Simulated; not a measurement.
# LiCl (Fm-3m): cell relaxations under several functionals from a Python script

Aim: cell relaxations under several functionals, for LiCl (Fm-3m), run from a script.

The COD entry's cell or inner coordinates are ideal or old and differ from later refinements, so a difference from it is no clean test against experiment.

Computed with an electronic-structure code, driven from Python. The levels of theory stand in the script.

## Step 1: The system

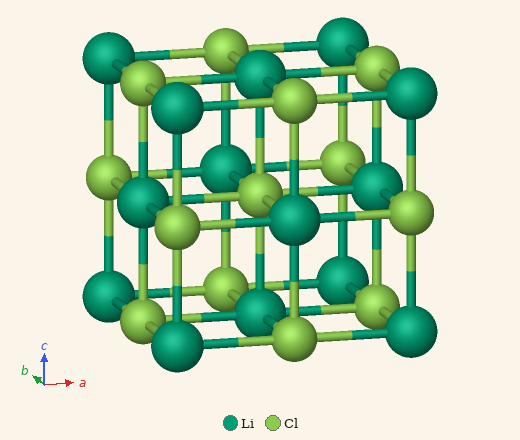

The structure that the script starts from, seen slightly off an axis (lithium teal, chlorine green). The cell is the conventional one. Atoms on cell faces are repeated.

No structure file is read: the coordinates are typed or built in the script.

## Step 2: Script

File lattice.py:

```python
"""How the lattice of LiCl depends on the functional."""

import warnings

import dft
import numpy as np

def edges_and_angles(cell):
    cell = np.asarray(cell)
    a, b, c = np.linalg.norm(cell, axis=1)
    cosines = cell[1] @ cell[2] / (b * c), cell[0] @ cell[2] / (a * c), cell[0] @ cell[1] / (a * b)
    return (a, b, c, *np.degrees(np.arccos(cosines)))

warnings.simplefilter("ignore", dft.DeckWarning)

structure = (
    dft.Lattice.of((0.0, 2.56477, 2.56477), (2.56477, 0.0, 2.56477), (2.56477, 2.56477, 0.0))
    .atom("Li", (0.0, 0.0, 0.0))
    .atom("Cl", (0.5, 0.5, 0.5))
)

calc = (
    structure.calculation()
    .basis(320)
    .accuracy("low")
    .kpoints(7)
    .occupations("Gaussian", width=0.1)
    .initial_density(normalization="cell")
    .scf(tolerance=1e-08, max_iterations=60)
    .relax(cell=True, force_tolerance=0.05, max_displacement=0.05)
)

levels = [("pbe", "d4"), ("pbesol", "none"), ("r2scan", "d4")]
print("level            a       b       c    alpha   beta  gamma  V/atom  steps")
for name, dispersion in levels:
    seen = []
    run = calc.functional(name, dispersion=dispersion).session().plan()
    res = run.execute(on_event=lambda e: seen.append(e) if e["event"] == "relax_step" else None)
    cell = res.lattice.cell_ang
    label = name if dispersion == "none" else f"{name}+{dispersion}"
    print("{:13s} {:7.4f} {:7.4f} {:7.4f} {:6.2f} {:6.2f} {:6.2f}".format(label, *edges_and_angles(cell)), f"{abs(np.linalg.det(cell)) / len(res.lattice.sites):7.3f} {len(seen):5d}")
```

## Step 3: What the engine is handed

The package turns the script's settings into the engine's input (first run):

```yaml
crystal:
  lattice:
    - [0.0, 2.56477, 2.56477]
    - [2.56477, 0.0, 2.56477]
    - [2.56477, 2.56477, 0.0]
  atoms:
    - { symbol: Li, position: [0.0, 0.0, 0.0] }
    - { symbol: Cl, position: [0.5, 0.5, 0.5] }
accuracy: low
basis:
  ecutwfc: 320.0
kpoints:
  mp_grid:
    grid: [7, 7, 7]
hamiltonian:
  xc: pbe
  dispersion: d4
scf:
  max_iter: 60
  convergence:
    dr2_threshold: 1.0e-08
  occupations:
    method: gaussian
    width: 0.1
  initial_density:
    normalization: cell
relax:
  f_tol: 0.05
  max_displacement: 0.05
  cell: {}
```

## Step 4: The run

Run with:

```bash
python lattice.py
```

What it wrote:

```text
level            a       b       c    alpha   beta  gamma  V/atom  steps
pbe+d4         3.5992  3.5992  3.5992  60.00  60.00  60.00  16.484     4
pbesol         3.5829  3.5829  3.5829  60.00  60.00  60.00  16.262     4
r2scan+d4      3.6024  3.6024  3.6024  60.00  60.00  60.00  16.528     4
```

Wall time 6.2 s (1 thread of Arm Neoverse V2, shared host); peak memory 0.36 GiB.

## Step 5: Inputs of later runs

The engine's inputs for the other runs:

Run 2, against run 1:

```diff
@@ -16,2 +16,2 @@
-  xc: pbe
-  dispersion: d4
+  xc: pbesol
+  dispersion: none
```

Run 3, against run 1:

```diff
@@ -16 +16 @@
-  xc: pbe
+  xc: r2scan
```

Lines on the test bed's own set-up are left out of the output.

## Step 6: Run by run

One row for each of the 3 runs:

```tsv
run	functional	dispersion	energy (eV/atom)	final volume (Å³/atom)	pressure (GPa)	SCF cycles in all	CPU time (s)
1	pbe	d4	-644.0371	16.48	-0.04	19	1.7
2	pbesol	none	-633.7383	16.26	-0.05	20	1.2
3	r2scan	d4	-646.4417	16.53	-0.04	18	2.5
```

Totals under unlike functionals or potentials can't be compared directly.

## Step 7: Path of the relaxation of run 1

The steps of the relaxation:

| step | E - E(step 1) (eV/cell) | largest force component (eV/Å) | pressure (GPa) | volume (Å³) |
| --- | --- | --- | --- | --- |
| 1 | 0.0000 | 0.0000 | -0.81 | 33.74 |
| 2 | -0.0027 | 0.0000 | -0.23 | 33.18 |
| 3 | -0.0032 | 0.0000 | 0.01 | 32.97 |
| 4 | -0.0023 | 0.0000 | -0.04 | 32.97 |

Step 1 is the start. Step 4 repeats the geometry before it on a plane-wave basis chosen anew for that cell, so its energy need not be comparable with the rows above. The cutoff lies under the recommended one, as the log warns, so the cell and pressures carry a basis error.

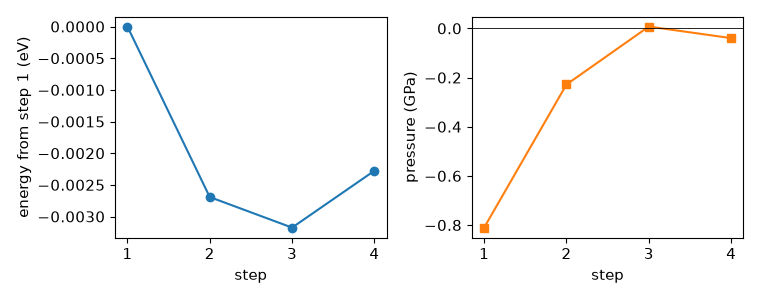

Energy and pressure along the relaxation.

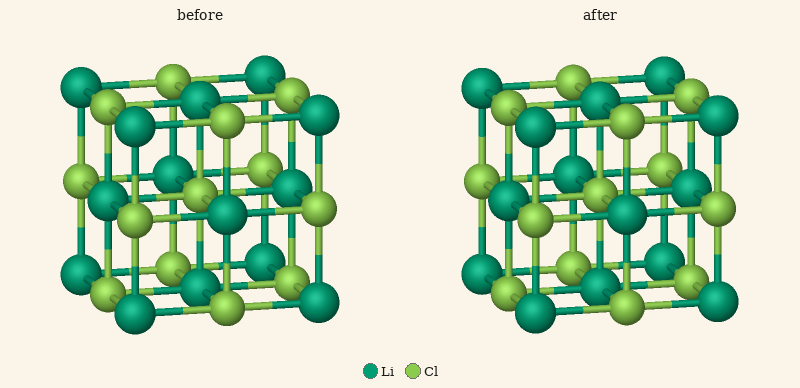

The structure before (left) and after (right) the relaxation, drawn at the same scale. The change is too small to see at this scale.

Lengths and angles in the start's conventional setting:

|  | before | after | change |
| --- | --- | --- | --- |
| a (Å) | 5.130 | 5.090 | -0.8 % |
| b (Å) | 5.130 | 5.090 | -0.8 % |
| c (Å) | 5.130 | 5.090 | -0.8 % |
| volume (Å³/atom) | 16.87 | 16.48 | -2.3 % |
| shortest distance (Å) | 2.565 | 2.545 | -0.8 % |
| space group (0.01 Å) | Fm-3m | Fm-3m | same |

Forces and stress were held to the start's 48 operations: a distortion of lower symmetry was not tested.

## Step 8: The relaxation of run 3, step by step

The steps of the relaxation:

| step | energy from step 1 (eV/cell) | largest force component (eV/Å) | pressure (GPa) | volume (Å³) |
| --- | --- | --- | --- | --- |
| 1 | 0.0000 | 0.0000 | -0.73 | 33.74 |
| 2 | -0.0024 | 0.0000 | -0.19 | 33.24 |
| 3 | -0.0028 | 0.0000 | 0.01 | 33.06 |
| 4 | -0.0017 | 0.0000 | -0.04 | 33.06 |

Step 1 is the start. Step 4 repeats the geometry before it on a plane-wave basis chosen anew for that cell, so its energy need not be comparable with the rows above. The cutoff lies under the recommended one, as the log warns, so the cell and pressures carry a basis error.

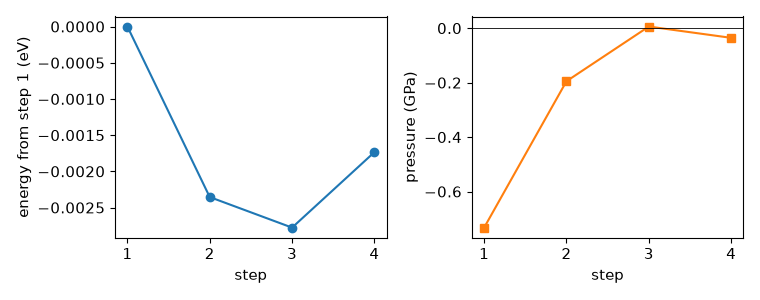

Energy and pressure along the relaxation.

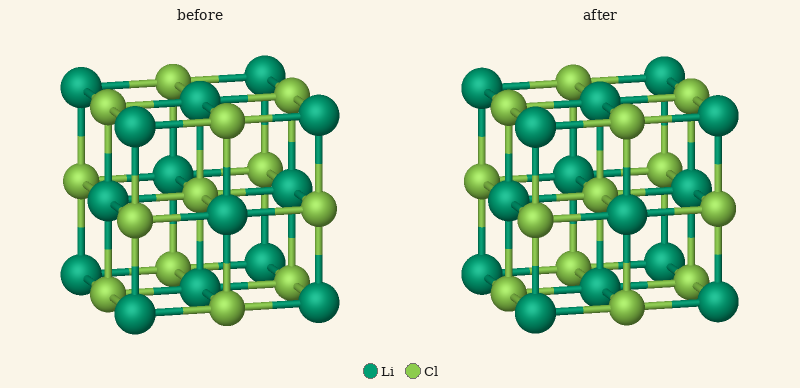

The structure before (left) and after (right) the relaxation, drawn at the same scale. The change is too small to see at this scale.

Lengths and angles in the start's conventional setting:

|  | before | after | change |
| --- | --- | --- | --- |
| a (Å) | 5.130 | 5.095 | -0.7 % |
| b (Å) | 5.130 | 5.095 | -0.7 % |
| c (Å) | 5.130 | 5.095 | -0.7 % |
| volume (Å³/atom) | 16.87 | 16.53 | -2.0 % |
| shortest distance (Å) | 2.565 | 2.547 | -0.7 % |
| space group (0.01 Å) | Fm-3m | Fm-3m | same |

The run keeps the 48 symmetry operations of the start, so it could not have lowered the symmetry.

## Step 9: What came out

```
                                 quantity                 value
                            runs compared                     3
LiCl (run 1): relaxed volume, space group  16.48 Å³/atom, Fm-3m
LiCl (run 2): relaxed volume, space group  16.26 Å³/atom, Fm-3m
LiCl (run 3): relaxed volume, space group  16.53 Å³/atom, Fm-3m
```

**Reading.** Runs 1, 2, 3: each has a cutoff under the recommended one, so what rests on them isn't a property of the system. From smallest to largest: PBEsol (16.26 Å³ an atom, -3.6 % against the start), PBE+D4 (16.48 Å³ an atom, -2.3 % against the start) and r2SCAN+D4 (16.53 Å³ an atom, -2.0 % against the start). The spread is 1.6 % in volume. Reading the output:
- The cutoff lies under the one recommended for these potentials.
- Forces vanish by symmetry, so the ions can't move, and the end may be a saddle.
- The program warned that this SCF threshold is loose for forces or stresses.
- Edges and angles that the script prints are those of the cell as typed, here a primitive one.
- Of the deposited cell: the entry's cell lengths or inner coordinates differ somewhat from later room-temperature determinations.
